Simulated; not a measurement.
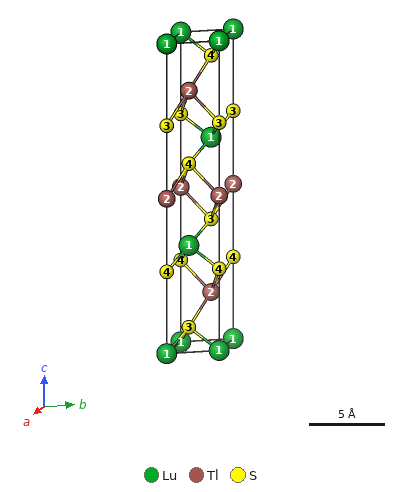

**Figure 1.** The structure as given in the input (ball-and-stick view of the cell 3 times as large as that of the calculation, set on its symmetry axes, seen slightly off an axis; atoms are numbered from 1 in the order of the input).

**Single-point calculation of LuTlS2**

LuTlS2 (4 atoms in the cell), computed with DFT, r2SCAN, PAW with the program's default frozen-core files, scalar-relativistic; levels at fixed fractional wave vectors of a strained or displaced cell, no spin polarisation.

The structure derives from a Materials Project entry. It belongs to a series of runs on one base structure; here: under 15 GPa. Figures and captions count atoms from 1; the log counts them from 0 in places.

## What the program printed
```
basis.fft_grid_basis auto: the FFT boxes are laid along the combinations [[1, 0, -1], [0, 1, -1], [0, 0, 1]] of the cell's own vectors, 3.657, 3.657 and 7.443 Å long. The dense box has 27×27×60 points. Along the cell's own vectors, as sized, it would have 60×60×60, 4.94 times as many. Of the 12 symmetry operations that the crystal satisfies within crystal.symmetry.tolerance (time reversal apart; of a slab, those that keep its plane) the dense box along the cell's own vectors carries 12, and the one as laid loses 8 of those. basis.fft_grid_basis: typed keeps the cell's own vectors: state it where this run's energies or levels are differenced outside the engine with another run's, or held beside a run that keeps those vectors.
Engine: dft, x86_64-unknown-linux-gnu
Pseudopotentials: kind: paw
Pseudopotential: Lu, paw, valence charge 25, recommended cutoff 500 eV (meta_gga), Lu.paw
Pseudopotential: Tl, paw, valence charge 13, recommended cutoff 500 eV (meta_gga), Tl.paw
Pseudopotential: S, paw, valence charge 6, recommended cutoff 500 eV (meta_gga), S.paw
Functional definition: r2SCAN
  parameter k0 = 0.174
  parameter k1 = 0.065
  parameter a1 = 4.9479
  exchange = r2scan_x(k0 = k0, k1 = k1, a1 = a1)
  correlation = r2scan_c
Crystal: 4 atoms, lattice volume = 82.666 Å³
Basis set: ecut = 500 eV, 2103 PW (Γ), FFT grids on a1−a3, a2−a3, a3, exchange–correlation on 108×108×240 points (64 copies of the dense FFT grid, shifted against one another)
Bands: 30, of which v1, the nominal top of the filled ones, is band 25 counted from 1 (24 counted from 0)
Symmetry: 12 space group operations
Space group: R-3m (ITA 166), of the structure as read, at distance tolerance 4.4e-5 Å
k-points: 32 of 216
Non-local potential: Lu, projectors of the file, l = 0: 3, l = 1: 2, l = 2: 2, l = 3: 3
Non-local potential: Tl, projectors of the file, l = 0: 2, l = 1: 2, l = 2: 2, l = 3: 1
Non-local potential: S, projectors of the file, l = 0: 2, l = 1: 2, l = 2: 2
PAW form: soft (Blöchl's): semilocal exchange-correlation on the pseudo side does not see the compensation charge
PAW frozen core: Lu, regenerated for the run's functional (the file was generated under x = pbe(κ = 0.804, μ = 0.2195149727645171), c = pbe(β = 0.06672455060314922))
PAW frozen core: Tl, regenerated for the run's functional (the file was generated under x = pbe(κ = 0.804, μ = 0.2195149727645171), c = pbe(β = 0.06672455060314922))
PAW frozen core: S, regenerated for the run's functional (the file was generated under x = pbe(κ = 0.804, μ = 0.2195149727645171), c = pbe(β = 0.06672455060314922))
PAW one-centre angular grid: Lu, 974 points (default); XC on 160 Gauss nodes
PAW one-centre angular grid: Tl, 590 points (default); XC on 160 Gauss nodes
PAW one-centre angular grid: S, 302 points (default); XC on 160 Gauss nodes
Initial density: superposition of atomic densities (neutral atoms: chi_scale 0, normalization atom), corrected by the library's trained network
Initial wavefunctions: pseudopotential atomic-orbital guess
Functional: x = r2scan, c = r2scan; τ floored in thin density (d = 2e-4 eV/Å³)
SCF iter   1: F=—  HF=-28019.931029 eV  |F-HF|=—  |Δ(HF+E_count)|=         —  Δρ=8.21e-3  dr2=4.07e-2  dr2_τ=4.89e-2  ethr=1.77e-3  ⟨swp⟩=4.8  Hψ=3444  notcnv=0  defer=86
preconditioner: auto → Resta (q_TF=auto, 2.509 Å⁻¹)  ε∞=5.6  [insulator: Δε(μ)=0.818 eV  Ē_g=13.215 eV  n_scr=28 (ndim 8)  ℏωp=28.3 eV  f_vac=0.001  ε∞_Penn≈5.6]
SCF iter   2: F=—  HF=-28019.979320 eV  |F-HF|=—  |Δ(HF+E_count)|=   4.83e-2  Δρ=5.32e-3  dr2=1.72e-2  dr2_τ=3.18e-3  ethr=8.14e-5  ⟨swp⟩=3.1  Hψ=2189  notcnv=0  defer=95
SCF iter   3: F=—  HF=-28019.968997 eV  |F-HF|=—  |Δ(HF+E_count)|=   1.03e-2  Δρ=2.96e-3  dr2=5.26e-3  dr2_τ=2.15e-4  ethr=3.44e-5  ⟨swp⟩=3.0  Hψ=1855  notcnv=0  defer=96
SCF iter   4: F=—  HF=-28019.968687 eV  |F-HF|=—  |Δ(HF+E_count)|=   3.10e-4  Δρ=6.81e-4  dr2=2.70e-4  dr2_τ=5.58e-5  ethr=1.05e-5  ⟨swp⟩=2.0  Hψ=1906  notcnv=0  defer=96
SCF iter   5: F=—  HF=-28019.968739 eV  |F-HF|=—  |Δ(HF+E_count)|=   5.15e-5  Δρ=2.25e-4  dr2=3.78e-5  dr2_τ=1.74e-6  ethr=5.40e-7  ⟨swp⟩=2.3  Hψ=1723  notcnv=0  defer=91
SCF iter   6: F=—  HF=-28019.968746 eV  |F-HF|=—  |Δ(HF+E_count)|=   7.77e-6  Δρ=4.19e-5  dr2=1.95e-6  dr2_τ=8.86e-8  ethr=7.57e-8  ⟨swp⟩=2.0  Hψ=1373  notcnv=0  defer=37
SCF iter   7: F=—  HF=-28019.968748 eV  |F-HF|=—  |Δ(HF+E_count)|=   1.81e-6  Δρ=9.28e-6  dr2=7.98e-8  dr2_τ=5.51e-9  ethr=3.90e-9  ⟨swp⟩=2.0  Hψ=1556  notcnv=0  defer=33
SCF iter   8: F=—  HF=-28019.968748 eV  |F-HF|=—  |Δ(HF+E_count)|=   3.76e-8  Δρ=2.55e-6  dr2=5.84e-9  dr2_τ=1.96e-10  ethr=1.60e-10  ⟨swp⟩=2.0  Hψ=1728  notcnv=0  defer=33
SCF iter   9: F=—  HF=-28019.968748 eV  |F-HF|=—  |Δ(HF+E_count)|=  9.09e-10  Δρ=3.61e-7  dr2=1.42e-10  dr2_τ=1.80e-11  ethr=1.17e-11  ⟨swp⟩=2.0  Hψ=1728  notcnv=0  defer=33
SCF iter  10: F=-28019.968748 eV  HF=-28019.968748 eV  |F-HF|=3.64e-11  |Δ(HF+E_count)|=  1.06e-10  Δρ=1.24e-7  dr2=1.25e-11  dr2_τ=1.52e-12  ethr=1.00e-12  ⟨swp⟩=11.0  Hψ=6036  notcnv=0
SCF 1 converged in 10 iterations: F = -28019.968748 eV  dr2 = 1.25e-11
  greatest PAW one-centre occupation: 0.996 electrons in one spin orbital (limit 2), on the Lu atom at site 0 (counted from 0), in its partial waves of l = 0
```

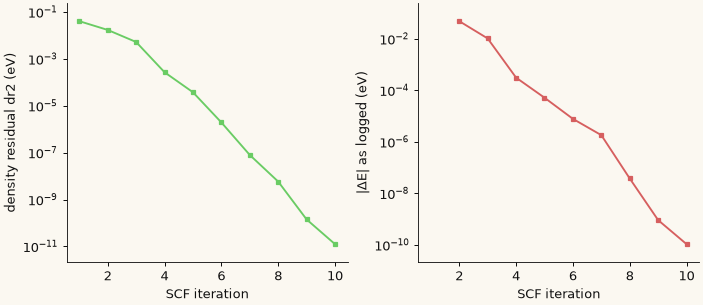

**Figure 2.** Convergence of the self-consistent field: density residual dr2 and size of the energy change against the SCF iteration. The residual falls at every step.

```
NSCF: frozen V_eff on 8 k-points
SCF converged after 10 iterations
Free energy (F): -28019.968748 eV
Harris-Foulkes:  -28019.968748 eV  (|F-HF|=3.64e-11)
Internal energy: -28019.968748 eV  (E = F + TS)
E sigma→0 (E₀):  -28019.968748 eV
Fermi energy:    12.204510 eV
--- Per-component energies (eV) ---
  E_band       = 26.173389
  E_kinetic    = 980.387800
  E_local      = -9013.879283  (includes V_loc(G=0)·N_el)
  E_nonlocal   = 944.702264
  E_hartree    = 3825.738986
  E_xc         = -624.906651
  E_vxc        = -648.265271  (∫ρ·V_xc dr)
  E_paw        = -18792.840457  (= ΣΔE_a)
  E_vpaw       = 75.111846  (= ΣTr[D̂ρ^β])
  E_aug_tail   = 0.000032  (compensation charges beyond the density's cutoff)
  E_vtau       = 36.638075  (kinetic-family band-sum trace: ∫τ·v_τ [+ j·A + Jᵃ·Aᵃ] dr)
  E_ewald      = -5340.669190
  E_core_change = 1.497751  (= ΣΔE_core)
  E_smearing   = -0.000000  (= −TS)
  E_closure    = 0.000000  (closes the sum)
  Σ components = -28019.968748   (vs F -28019.968748, Δ=0.00e0)
--- Forces (eV/Å), atoms counted from 1 ---
  atom   1  Lu     0.00000000     0.00000000     0.00000000
  atom   2  Tl     0.00000000     0.00000000     0.00000000
  atom   3  S      0.00000000    -0.00000000     0.00061916
  atom   4  S      0.00000000     0.00000000    -0.00061916
  max |Σ_I F_I| component: 2.31e-18 eV/Å
--- Stress (GPa, compression-positive) ---
       14.995164       0.000000       0.000000
        0.000000      14.995164      -0.000000
        0.000000      -0.000000      14.997386
  P = ⅓ Tr σ = 14.9959 GPa (149.959 kbar)
--- Band table (eV; the first three rows and the last of 32) ---
  k-point 0: bands = ["-45.5290", "-15.7372", "-15.5520", "-15.5520", "-2.8948", "-1.5508", "0.1126", "0.1126", "0.1369", "0.3570", "0.3570", "3.6543", "7.0510", "7.1827", "7.1827", "7.3050", "7.3356", "7.3356", "7.3679", "8.6422", "8.6422", "9.1294", "9.4966", "10.4899", "10.4899", "14.7971", "14.7971", "15.0997", "16.1857", "17.5301"]
  k-point 1: bands = ["-45.5263", "-15.7178", "-15.6324", "-15.5687", "-2.5787", "-1.6128", "0.0949", "0.1890", "0.2160", "0.3417", "0.3861", "4.0624", "7.0415", "7.1378", "7.1987", "7.3108", "7.3245", "7.3283", "7.3380", "7.7094", "8.6759", "8.6969", "9.7266", "10.1183", "10.4194", "14.2735", "15.3423", "15.4695", "16.0373", "16.9617"]
  k-point 2: bands = ["-45.5208", "-15.7896", "-15.6770", "-15.6019", "-1.9338", "-1.6449", "0.0414", "0.3025", "0.3112", "0.3565", "0.4916", "4.9478", "6.5655", "7.2243", "7.2256", "7.3009", "7.3076", "7.3273", "7.3301", "7.4112", "7.5476", "8.5619", "8.7800", "9.7846", "10.6472", "13.4723", "14.7687", "16.0632", "16.3584", "16.8646"]
  k-point 31: bands = ["-45.5290", "-15.7374", "-15.5520", "-15.5520", "-2.6521", "-1.9415", "0.1130", "0.1130", "0.1367", "0.3574", "0.3574", "4.6357", "6.2428", "7.1873", "7.1873", "7.2951", "7.3358", "7.3358", "7.3679", "7.3730", "8.5627", "8.5627", "10.6410", "10.6410", "12.2045", "14.7548", "14.7548", "14.8517", "15.8609", "16.8167"]
```

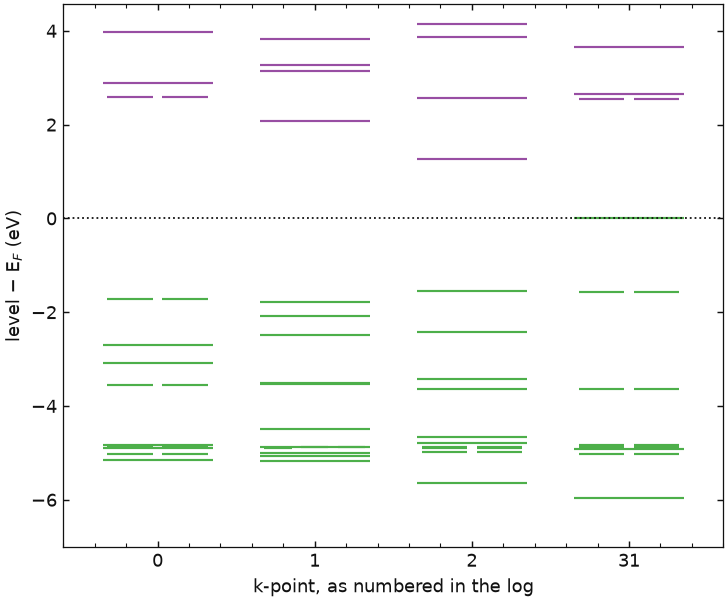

**Figure 3.** Kohn–Sham levels near the Fermi level (dotted) at the few k-points that the log prints; levels within 0.02 eV of each other stand side by side. Among these points the highest filled and lowest empty levels are 1.27 eV apart; the gap on the full mesh, 0.86 eV, has an edge at a point that isn't printed.

This output came from the following input.

## Input
```yaml
crystal:
  lattice:
    - [1.82849181379, 1.0556802409, 7.1375676481]
    - [-1.82849181379, 1.0556802409, 7.1375676481]
    - [0.0, -2.11136048181, 7.1375676481]
  atoms:
    - { symbol: Lu, position: [0.0, 0.0, 0.0] }
    - { symbol: Tl, position: [0.5, 0.5, 0.5] }
    - { symbol: S, position: [0.735913041491, 0.735913041491, 0.735913041491] }
    - { symbol: S, position: [0.264086958509, 0.264086958509, 0.264086958509] }
kpoints:
  mp_grid: { grid: [6, 6, 6] }
scf:
  occupations: { method: fixed }
  convergence: { dr2_threshold: 1.0e-10 }
hamiltonian:
  xc: r2scan
  pseudopotentials: { kind: paw }
output:
  forces: true
  stress: true
  eigenstates:
    kpoints:
      - [0.0, 0.0, 0.0]
      - [0.0, 0.5, 0.5]
      - [0.5, 0.0, 0.5]
      - [0.5, 0.5, 0.0]
      - [0.5, 0.5, 0.5]
      - [-0.5, 0.0, 0.0]
      - [0.0, -0.5, 0.0]
      - [0.0, 0.0, -0.5]
  eigenvalues: true
```

Command:
```bash
dft run input.yaml --threads 1 --pin off --max-ram 3072MiB --backend cpu --events-out ev --progress --plain --runs-dir out
```

## Results in brief

| quantity | value |
| --- | --- |
| outcome | converged |
| space group (tolerance 0.01 Å) | R-3m (166) |
| electrons treated | 50 |
| free energy | −28019.9687 eV |
| Fermi energy | 12.205 eV |
| gap on the k-point mesh | 0.86 eV |
| pressure | 15.00 GPa |
| largest force (length of the vector) | 0.001 eV/Å |
| hardware | 1 thread of Intel Xeon (Sapphire Rapids), 64 GiB of memory available, shared host |
| wall time | 19 s (CPU time 11 s; the host was busy) |
| peak memory | 0.64 GiB |

## Remarks

Spin–orbit coupling is left out, which matters for Tl. The cell is under a pressure of 15.0 GPa at this level, so it is not at its equilibrium volume.
